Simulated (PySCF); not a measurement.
# GeF2: single-point calculation

The run: single-point calculation of GeF2, SMILES [F][Ge][F]. Method and program: B3LYP/6-31G*, RKS (PySCF 2.14.0).

A bond length was changed on purpose from its optimised value.

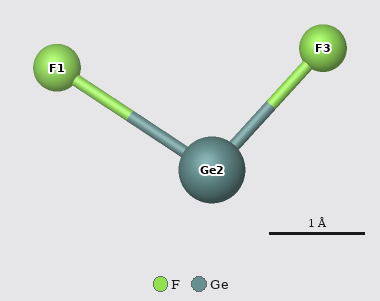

**Figure 1.** The input geometry (ball-and-stick view, seen at a tilt; atoms are numbered from 1 in the order of the input). Sticks mark near contacts.

**Input file (job.py)**
```python
from pyscf import gto, dft

mol = gto.Mole()
mol.atom = '''
F   -0.872912  -1.222792  -0.620157
Ge   0.637500  -0.295200   0.320200
F    0.027600   1.332100   0.164100
'''
mol.max_memory = 1860
mol.charge = 0
mol.basis = '6-31g*'
mol.spin = 0
mol.verbose = 4
mol.build()

mf = dft.RKS(mol)
mf.xc = 'b3lyp'
mf.conv_tol = 1e-10
mf.grids.level = 5
mf.kernel()
if not mf.converged:
    mf = mf.newton().run(mf.mo_coeff, mf.mo_occ)

energy = mf.e_tot
print(f'total energy: {energy:.8f} hartree')
```

Run on 1 thread of Arm Neoverse V1, 24 GiB of memory available, shared host.

Launched with:
```bash
OMP_NUM_THREADS=1 python job.py
```

**Log**
```
PySCF version 2.14.0

[INPUT] num. atoms = 3
[INPUT] num. electrons = 50
[INPUT] charge = 0
[INPUT] spin (= nelec alpha-beta = 2S) = 0
[INPUT] symmetry False subgroup None
[INPUT] Mole.unit = angstrom
[INPUT] Symbol           X                Y                Z      unit          X                Y                Z       unit  Magmom
[INPUT]  1 F     -0.872912000000  -1.222792000000  -0.620157000000 AA   -1.649564610846  -2.310741987309  -1.171926884232 Bohr   0.0
[INPUT]  2 Ge     0.637500000000  -0.295200000000   0.320200000000 AA    1.204700404410  -0.557847151972   0.605090305086 Bohr   0.0
[INPUT]  3 F      0.027600000000   1.332100000000   0.164100000000 AA    0.052156441038   2.517304170533   0.310104057041 Bohr   0.0

nuclear repulsion = 178.498649694427
number of shells = 24
number of NR pGTOs = 149
number of NR cGTOs = 60
basis = 6-31g*
ecp = {}

******** <class 'pyscf.dft.rks.RKS'> ********
method = RKS
initial guess = minao
damping factor = 0
level_shift factor = 0
DIIS = <class 'pyscf.scf.diis.CDIIS'>
diis_start_cycle = 1
diis_space = 8
diis_damp = 0
SCF conv_tol = 1e-10
SCF conv_tol_grad = None
SCF max_cycles = 50
direct_scf = True
direct_scf_tol = 1e-13
XC library pyscf.dft.libxc version 7.0.0
    S. Lehtola, C. Steigemann, M. J.T. Oliveira, and M. A.L. Marques.,  SoftwareX 7, 1–5 (2018)
XC functionals = b3lyp
    P. J. Stephens, F. J. Devlin, C. F. Chabalowski, and M. J. Frisch.,  J. Phys. Chem. 98, 11623 (1994)
radial grids:
    Treutler-Ahlrichs [JCP 102, 346 (1995); DOI:10.1063/1.469408] (M4) radial grids

becke partition: Becke, JCP 88, 2547 (1988); DOI:10.1063/1.454033
pruning grids: <function nwchem_prune>
grids dens level: 5
symmetrized grids: False
atomic radii adjust function: <function treutler_atomic_radii_adjust>
small_rho_cutoff = 0
Set gradient conv threshold to 1e-05
Initial guess from minao.
tot grids = 132496
init E= -2275.74193590996
  HOMO = -0.329862227780146  LUMO = -0.106388955093941  gap/eV = 6.08102
cycle= 1 E= -2276.275883563  delta_E= -0.534  |g|= 1.08  |ddm|= 1.53
  HOMO = -0.106865272697776  LUMO = -0.0641709669061012  gap/eV = 1.16177
cycle= 2 E= -2273.04164690665  delta_E= 3.23  |g|= 3.91  |ddm|= 3.16
  HOMO = -0.287721820238554  LUMO = -0.107079606237535  gap/eV = 4.91553
cycle= 3 E= -2276.32872617383  delta_E= -3.29  |g|= 0.954  |ddm|=  2.7
  HOMO = -0.306697567488066  LUMO = -0.113720887818325  gap/eV = 5.25116
cycle= 4 E= -2276.48332473422  delta_E= -0.155  |g|= 0.261  |ddm|= 0.77
  HOMO = -0.313245149989382  LUMO = -0.116237145186258  gap/eV = 5.36086
cycle= 5 E= -2276.49358370556  delta_E= -0.0103  |g|= 0.0678  |ddm|= 0.16
  HOMO = -0.31744009768894  LUMO = -0.114796835118711  gap/eV = 5.51420
cycle= 6 E= -2276.49442589974  delta_E= -0.000842  |g|= 0.0206  |ddm|= 0.042
  HOMO = -0.31750525095206  LUMO = -0.113087739947593  gap/eV = 5.56248
cycle= 7 E= -2276.4944982128  delta_E= -7.23e-05  |g|= 0.00215  |ddm|= 0.0195
  HOMO = -0.317644386594417  LUMO = -0.113313670238058  gap/eV = 5.56012
cycle= 8 E= -2276.49449942015  delta_E= -1.21e-06  |g|= 0.000452  |ddm|= 0.00325
  HOMO = -0.317640418909757  LUMO = -0.113340678278807  gap/eV = 5.55928
cycle= 9 E= -2276.49449946723  delta_E= -4.71e-08  |g|= 7.12e-05  |ddm|= 0.000472
  HOMO = -0.317627983288514  LUMO = -0.113333975358769  gap/eV = 5.55912
cycle= 10 E= -2276.49449946871  delta_E= -1.49e-09  |g|= 1.5e-05  |ddm|= 0.000103
  HOMO = -0.317627827078379  LUMO = -0.11333468903208  gap/eV = 5.55910
cycle= 11 E= -2276.4944994688  delta_E= -8.59e-11  |g|= 2.94e-06  |ddm|= 2.38e-05
  HOMO = -0.317627412967811  LUMO = -0.113334922470038  gap/eV = 5.55908
```

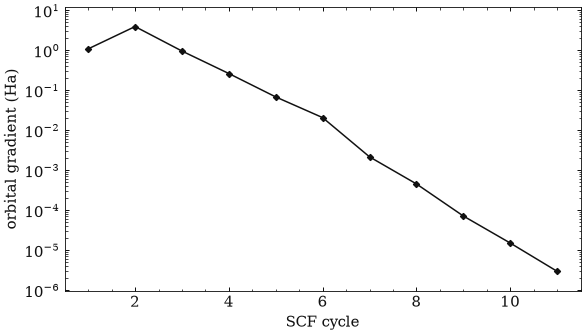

**Figure 2.** Convergence of the self-consistent field: orbital gradient against the SCF cycle. The residual comes down, with one marked jump up, by a factor of about 4, at step 2.

```
Extra cycle  E= -2276.49449946879  delta_E= 1e-11  |g|= 6.61e-06  |ddm|= 7.76e-06
converged SCF energy = -2276.49449946879
total energy: -2276.49449947 hartree
```

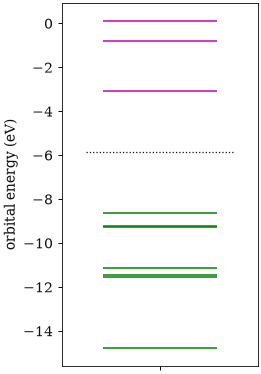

**Figure 3.** Orbital energies near the frontier; the dotted line parts filled from empty levels, and levels within 0.02 eV of each other stand side by side. Highest filled −8.64 eV, lowest empty −3.08 eV, 5.56 eV apart.

**Results in brief**

```csv
quantity,value
outcome,converged
total energy,−2276.494499 hartree
basis functions,60
HOMO,−8.64 eV
LUMO,−3.08 eV
dipole moment,3.16 D
wall time,7.5 s
peak memory,0.32 GiB
```
